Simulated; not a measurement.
**Molecular dynamics of Si$_{5}$H$_{13}$Cl (part 1 of 2)**

System: Si$_{5}$H$_{13}$Cl.
Method: RKS PBE0-D4/def2-SVP.

Some settings of this run were made unusual or wrong on purpose. Figures and captions count atoms from 1; the log counts them from 0 in places.

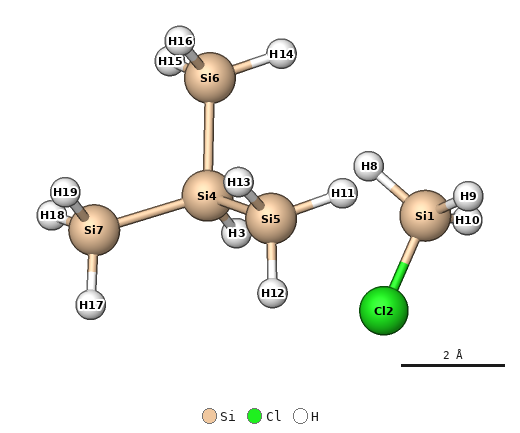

Fig. 1: The input geometry (ball-and-stick view, seen at a tilt; atoms are numbered from 1 in the order of the input).

## Input file
```yaml
crystal:
  periodic: [false, false, false]
  atoms:
    - {symbol: Si, position_ang: [-0.820426, 2.891746, 1.904067]}
    - {symbol: Cl, position_ang: [-2.592335, 2.048757, 1.291139]}
    - {symbol: H, position_ang: [-0.827005, -0.747081, 1.163278]}
    - {symbol: Si, position_ang: [-0.038336, -0.923420, -0.089243]}
    - {symbol: Si, position_ang: [-0.584403, 0.735800, -1.642653]}
    - {symbol: Si, position_ang: [2.243002, -0.790562, 0.401439]}
    - {symbol: Si, position_ang: [-0.507480, -3.020278, -1.009418]}
    - {symbol: H, position_ang: [0.241393, 1.862848, 1.822497]}
    - {symbol: H, position_ang: [-0.508837, 4.032256, 1.013751]}
    - {symbol: H, position_ang: [-0.988175, 3.352031, 3.301279]}
    - {symbol: H, position_ang: [-0.217781, 2.087908, -1.139833]}
    - {symbol: H, position_ang: [-2.033096, 0.717415, -1.972478]}
    - {symbol: H, position_ang: [0.193009, 0.481835, -2.886697]}
    - {symbol: H, position_ang: [2.589871, 0.544521, 0.960510]}
    - {symbol: H, position_ang: [2.635973, -1.833677, 1.387035]}
    - {symbol: H, position_ang: [3.027695, -0.996704, -0.845899]}
    - {symbol: H, position_ang: [-1.951175, -3.137146, -1.349242]}
    - {symbol: H, position_ang: [-0.151285, -4.106153, -0.056474]}
    - {symbol: H, position_ang: [0.289391, -3.200097, -2.253059]}
basis:
  gaussian: {orbitals: def2-SVP}
hamiltonian: {xc: pbe0, dispersion: d4}
md: {n_steps: 25, timestep: 0.5, temperature: 20000, ensemble: nvt_langevin, seed: 331, friction: 0.002, initial_velocities: maxwell_boltzmann}
```

Machine: 4 CPU threads and a GPU, shared host.

Launched with:
```bash
dft run in.yaml --threads 4 --pin off --events-out ev --progress --plain --max-ram 66560MiB --backend cuda --devices 0, --max-vram 37GiB
```

## What the program printed
```
Functional definition: PBE0
  name "PBE0"
  cite "Adamo & Barone, J. Chem. Phys. 110, 6158 (1999) doi:10.1063/1.478522"
  cite "Perdew, Burke & Ernzerhof, Phys. Rev. Lett. 77, 3865 (1996) doi:10.1103/PhysRevLett.77.3865"
  parent pbe
  parameter a = 0.25
  parameter kappa = 0.804
  parameter beta = 0.06672455060314922
  exchange = (1 - a)*pbe_x(kappa = kappa, mu = beta*pi^2/3) + a*exact_x
  correlation = pbe_c(beta = beta)
1772 factors; integrals over basis functions are off by at most 2.5e-4 eV
mean field evaluation 1: about -52085.2880 eV, gradient 1.2e1 eV
mean field evaluation 2: about -52085.7930 eV, gradient 4.7e0 eV
mean field evaluation 4: about -52085.8571 eV, gradient 3.4e-1 eV
mean field evaluation 8: about -52085.8548 eV, gradient 1.6e-2 eV
mean field -52085.85482217 eV, -1914.1198596544 hartree, gradient 3.3e-5 eV, S^2 0.000000; 0 other end points of the search recorded, 0 dependent functions left out
the calculation of the forces begins
reference -52085.85486267 eV, -1914.1198611428 hartree; 50, 50 occupied and 123, 123 virtual orbitals, 1772 factors
md step     0: t =     0.00 fs  T = 18947.4 K  F+E_penalty+E_count = -52086.36414574 eV  E_kin = 46.533600 eV  (23 SCF iters)
these checks for a lower state are left out or cut short: starts, cluster_reference, orbital_swaps, neighbouring_geometries, increment
1772 factors; integrals over basis functions are off by at most 2.4e-4 eV
mean field evaluation 16: about -52085.4005 eV, gradient 1.6e-1 eV
mean field -52085.39745040 eV, -1914.1030515517 hartree, gradient 2.1e-5 eV, S^2 0.000000; 0 other end points of the search recorded, 0 dependent functions left out
the calculation of the forces begins
reference -52085.39749111 eV, -1914.1030530478 hartree; 50, 50 occupied and 123, 123 virtual orbitals, 1772 factors
md step     1: t =     0.50 fs  T = 18953.3 K  F+E_penalty+E_count = -52085.90769544 eV  E_kin = 46.548264 eV  (24 SCF iters, 7 dispersion substeps)
[... from here on the SCF iterations and repeated set-up lines of each step are left out, up to the last step ...]
md step     2: t =     1.00 fs  T = 17898.2 K  F+E_penalty+E_count = -52084.59039274 eV  E_kin = 43.956845 eV  (24 SCF iters, 7 dispersion substeps)
md step     3: t =     1.50 fs  T = 17282.9 K  F+E_penalty+E_count = -52082.66857940 eV  E_kin = 42.445693 eV  (25 SCF iters, 7 dispersion substeps)
md step     4: t =     2.00 fs  T = 16342.5 K  F+E_penalty+E_count = -52080.40249427 eV  E_kin = 40.136202 eV  (26 SCF iters, 7 dispersion substeps)
md step     5: t =     2.50 fs  T = 15417.7 K  F+E_penalty+E_count = -52078.01683575 eV  E_kin = 37.865029 eV  (27 SCF iters, 7 dispersion substeps)
md step     6: t =     3.00 fs  T = 14140.7 K  F+E_penalty+E_count = -52075.80560720 eV  E_kin = 34.728661 eV  (28 SCF iters, 7 dispersion substeps)
md step     7: t =     3.50 fs  T = 13211.0 K  F+E_penalty+E_count = -52073.90330503 eV  E_kin = 32.445339 eV  (29 SCF iters, 7 dispersion substeps)
md step     8: t =     4.00 fs  T = 12414.5 K  F+E_penalty+E_count = -52072.29596381 eV  E_kin = 30.489257 eV  (32 SCF iters, 7 dispersion substeps)
md step     9: t =     4.50 fs  T = 11902.4 K  F+E_penalty+E_count = -52070.90749539 eV  E_kin = 29.231515 eV  (34 SCF iters, 7 dispersion substeps)
md step    10: t =     5.00 fs  T = 11351.4 K  F+E_penalty+E_count = -52069.65503111 eV  E_kin = 27.878255 eV  (38 SCF iters, 7 dispersion substeps)
md step    11: t =     5.50 fs  T = 10955.1 K  F+E_penalty+E_count = -52068.55174879 eV  E_kin = 26.905099 eV  (45 SCF iters, 7 dispersion substeps)
md step    12: t =     6.00 fs  T = 10689.3 K  F+E_penalty+E_count = -52067.66610717 eV  E_kin = 26.252333 eV  (60 SCF iters, 7 dispersion substeps)
md step    13: t =     6.50 fs  T = 10387.0 K  F+E_penalty+E_count = -52067.04616302 eV  E_kin = 25.509908 eV  (86 SCF iters, 7 dispersion substeps)
md step    14: t =     7.00 fs  T = 10126.4 K  F+E_penalty+E_count = -52066.57728132 eV  E_kin = 24.869905 eV  (46 SCF iters, 7 dispersion substeps)
md step    15: t =     7.50 fs  T =  9872.3 K  F+E_penalty+E_count = -52066.20909948 eV  E_kin = 24.245717 eV  (46 SCF iters, 7 dispersion substeps)
md step    16: t =     8.00 fs  T = 10033.9 K  F+E_penalty+E_count = -52065.91419534 eV  E_kin = 24.642774 eV  (48 SCF iters, 7 dispersion substeps)
md step    17: t =     8.50 fs  T =  9891.2 K  F+E_penalty+E_count = -52065.68625176 eV  E_kin = 24.292145 eV  (48 SCF iters, 7 dispersion substeps)
md step    18: t =     9.00 fs  T =  9845.8 K  F+E_penalty+E_count = -52065.49379153 eV  E_kin = 24.180717 eV  (49 SCF iters, 7 dispersion substeps)
md step    19: t =     9.50 fs  T =  9782.3 K  F+E_penalty+E_count = -52065.30139404 eV  E_kin = 24.024843 eV  (56 SCF iters, 7 dispersion substeps)
md step    20: t =    10.00 fs  T =  9933.4 K  F+E_penalty+E_count = -52065.14442832 eV  E_kin = 24.395868 eV  (58 SCF iters, 7 dispersion substeps)
md step    21: t =    10.50 fs  T =  9869.0 K  F+E_penalty+E_count = -52065.04875133 eV  E_kin = 24.237687 eV  (92 SCF iters, 7 dispersion substeps)
md step    22: t =    11.00 fs  T =  9765.0 K  F+E_penalty+E_count = -52065.00537942 eV  E_kin = 23.982142 eV  (55 SCF iters, 7 dispersion substeps)
md step    23: t =    11.50 fs  T = 10023.1 K  F+E_penalty+E_count = -52064.88698711 eV  E_kin = 24.616171 eV  (47 SCF iters, 7 dispersion substeps)
md step    24: t =    12.00 fs  T = 10245.3 K  F+E_penalty+E_count = -52064.78279408 eV  E_kin = 25.161890 eV  (43 SCF iters, 7 dispersion substeps)
these checks for a lower state are left out or cut short: starts, cluster_reference, orbital_swaps, neighbouring_geometries, increment
1771 factors; integrals over basis functions are off by at most 1.5e-3 eV
mean field -52064.06222819 eV, -1913.3189965971 hartree, gradient 2.4e-5 eV, S^2 0.000000; 0 other end points of the search recorded, 0 dependent functions left out
the calculation of the forces begins
reference -52064.06227271 eV, -1913.3189982333 hartree; 50, 50 occupied and 123, 123 virtual orbitals, 1771 factors
1771 factors; integrals over basis functions are off by at most 1.5e-3 eV
mean field evaluation 288: about -52064.0622 eV, gradient 3.5e-4 eV
mean field -52064.06222819 eV, -1913.3189965971 hartree, gradient 2.4e-5 eV, S^2 0.000000; 1 other end points of the search recorded, 0 dependent functions left out
the calculation of the forces begins
reference -52064.06227271 eV, -1913.3189982333 hartree; 50, 50 occupied and 123, 123 virtual orbitals, 1771 factors
md step    25: t =    12.50 fs  T = 10261.8 K  F+E_penalty+E_count = -52064.76483195 eV  E_kin = 25.202440 eV  (41 SCF iters, 7 dispersion substeps)
```

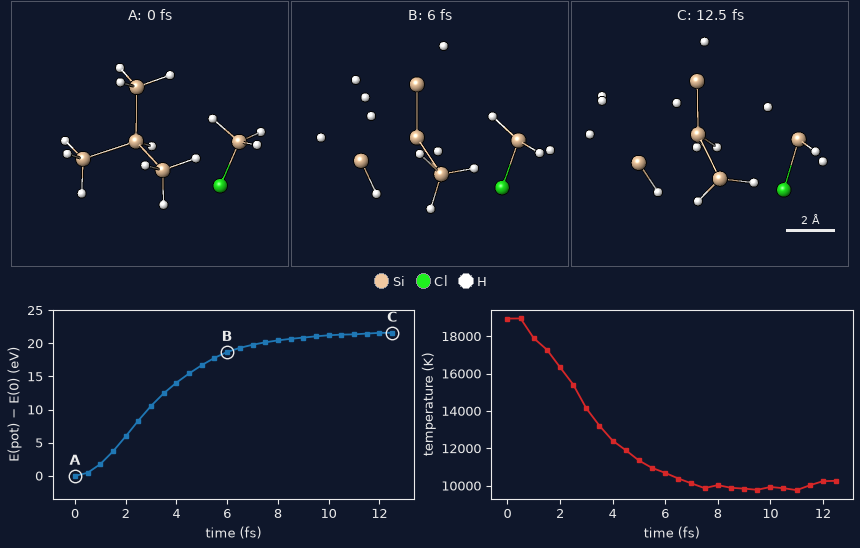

Fig. 2: Frames of the molecular dynamics (ball-and-stick, seen on its broad side) above the curves, on which the letters mark them. The trajectory kept here has 26 frames over 12.5 fs. The temperature starts at 18947 K, ranges from 9765 to 18953 K and averages 10003 K over the second half. The potential energy ends 21.599 eV above its first value. After an unweighted best fit of the last frame on the first, the root-mean-square displacement is 1.57 Å, and H15 has moved furthest (3.73 Å).

```
Total energy: -52064.76487647 eV, -1913.3448184452 hartree
Atom 0 at    -0.494414     2.998717     1.774181 Å, force    -2.898628    -2.554278     4.379729 eV/Å
Atom 1 at    -2.646749     2.276387     1.457138 Å, force     1.026443    -0.757160    -0.998239 eV/Å
Atom 2 at    -0.716027    -0.396729     1.086878 Å, force     1.195491    -0.986585    -0.496971 eV/Å
Atom 3 at     0.277757    -0.761596    -0.149848 Å, force    -2.012681     0.175860     1.056462 eV/Å
Atom 4 at    -1.116570     0.558019    -1.626654 Å, force     4.033416     0.041340     0.422101 eV/Å
Atom 5 at     2.448291    -0.813110     0.410596 Å, force     0.703820    -0.353158     1.653112 eV/Å
Atom 6 at    -0.702143    -3.124906    -1.175257 Å, force     1.059677     1.046243    -0.352053 eV/Å
Atom 7 at     0.768934     1.625091     2.129050 Å, force    -1.886587     2.178488    -1.057230 eV/Å
Atom 8 at    -0.651801     4.031707     0.811833 Å, force     0.781952     0.974887    -1.231301 eV/Å
Atom 9 at    -1.974805     3.479241     3.237209 Å, force     3.125312     0.009515    -1.201890 eV/Å
Atom 10 at    -1.612681     1.696611    -0.611371 Å, force     0.614470    -0.523826    -1.418069 eV/Å
Atom 11 at    -2.113514    -0.443307    -1.743367 Å, force    -1.124601    -0.987626    -0.652660 eV/Å
Atom 12 at     0.614671    -0.007812    -2.617786 Å, force    -2.607755     1.487128     0.568684 eV/Å
Atom 13 at     4.105614    -0.454716     0.714371 Å, force    -2.547152    -0.552990    -0.498148 eV/Å
Atom 14 at     2.253596    -4.295089    -1.851714 Å, force    -0.301691    -1.444311     4.384944 eV/Å
Atom 15 at     2.072241    -4.650945    -0.790002 Å, force     0.998745     1.411371    -4.560951 eV/Å
Atom 16 at    -2.127107    -2.512204    -0.777104 Å, force     0.348455    -1.158628     0.140536 eV/Å
Atom 17 at     0.821615    -2.375233     2.099959 Å, force     1.333989     0.886950    -1.029082 eV/Å
Atom 18 at     0.680605    -5.010629    -1.688518 Å, force    -1.842674     1.106781     0.891025 eV/Å
Dipole moment:     0.586946     0.083132    -0.567439 e Å
```

## Trajectory as extended XYZ (Å, eV, eV/Å), 11 of the 26 frames kept, from step=0 to step=25
```
19
Properties=species:S:1:pos:R:3:forces:R:3 step=0 time_fs=0.0 energy=-52086.36415 temperature=18947.4
Si   -0.8204    2.8917    1.9041    0.0962   0.0431   0.0179
Cl   -2.5923    2.0488    1.2911   -0.2617  -0.1707  -0.1212
H    -0.8270   -0.7471    1.1633   -0.0774   0.0253   0.1059
Si   -0.0383   -0.9234   -0.0892    0.0032   0.0167  -0.0017
Si   -0.5844    0.7358   -1.6427   -0.0242  -0.0167   0.0520
Si    2.2430   -0.7906    0.4014   -0.0484  -0.0054  -0.0137
Si   -0.5075   -3.0203   -1.0094    0.0133   0.0441   0.0168
H     0.2414    1.8628    1.8225    0.1308  -0.1043  -0.0005
H    -0.5088    4.0323    1.0138    0.0544   0.1305  -0.0731
H    -0.9882    3.3520    3.3013    0.0097   0.0598   0.1451
H    -0.2178    2.0879   -1.1398    0.0517   0.1248   0.0544
H    -2.0331    0.7174   -1.9725   -0.1375  -0.0127  -0.0303
H     0.1930    0.4818   -2.8867    0.0805  -0.0325  -0.1155
H     2.5899    0.5445    0.9605    0.0250   0.1341   0.0521
H     2.6360   -1.8337    1.3870    0.0307  -0.1050   0.0953
H     3.0277   -0.9967   -0.8459    0.0723  -0.0213  -0.1273
H    -1.9512   -3.1371   -1.3492   -0.1397  -0.0009  -0.0306
H    -0.1513   -4.1062   -0.0565    0.0389  -0.0971   0.0971
H     0.2894   -3.2001   -2.2531    0.0821  -0.0118  -0.1226
19
Properties=species:S:1:pos:R:3:forces:R:3 step=2 time_fs=1.0 energy=-52084.59039 temperature=17898.2
Si   -0.7866    2.8941    1.8896   -3.1007   2.9651   1.9051
Cl   -2.5948    2.0704    1.3082   -0.0666  -0.2245  -0.1893
H    -0.8989   -0.6896    1.2303    0.8594  -0.3253  -1.2144
Si   -0.0083   -0.9095   -0.0946   -1.2018   0.3968   0.8896
Si   -0.6229    0.7192   -1.6481   -2.5327  -0.2103   2.5379
Si    2.2515   -0.7942    0.4062    0.9966   1.0544  -1.9286
Si   -0.5275   -3.0257   -1.0263    2.2566  -0.9514   1.2059
H     0.1757    1.9192    1.8468    2.0740  -1.8476  -0.0356
H    -0.5668    4.0705    0.9728    0.2294  -0.2808   0.2882
H    -1.1593    3.4273    3.4347    0.8804  -0.6552  -2.0012
H    -0.3294    2.0249   -1.0792    0.1876   0.8240   0.1008
H    -2.1200    0.6097   -1.9475    0.6200   0.0833   0.0208
H     0.1348    0.4377   -2.7390    1.7628  -0.4502  -2.8040
H     2.8276    0.5641    1.0142   -0.4691  -1.4040  -0.5222
H     2.5078   -2.0288    1.0398    0.3514  -1.2100   1.7877
H     3.0414   -1.3653   -0.8755   -0.6768   1.2517   0.7485
H    -1.9772   -3.0204   -1.3000   -0.2530  -0.3062  -0.1410
H    -0.0386   -3.9884    0.2420   -0.8842   0.8675  -1.6698
H     0.4085   -3.4177   -2.2567   -1.0335   0.4226   1.0215
```

The run behind this (19 atoms in its input) took 79 s on one NVIDIA H100 GPU, with 4 threads of AMD EPYC 7R13. The machine and GPU were shared, so the time is rough. The program was a development build.
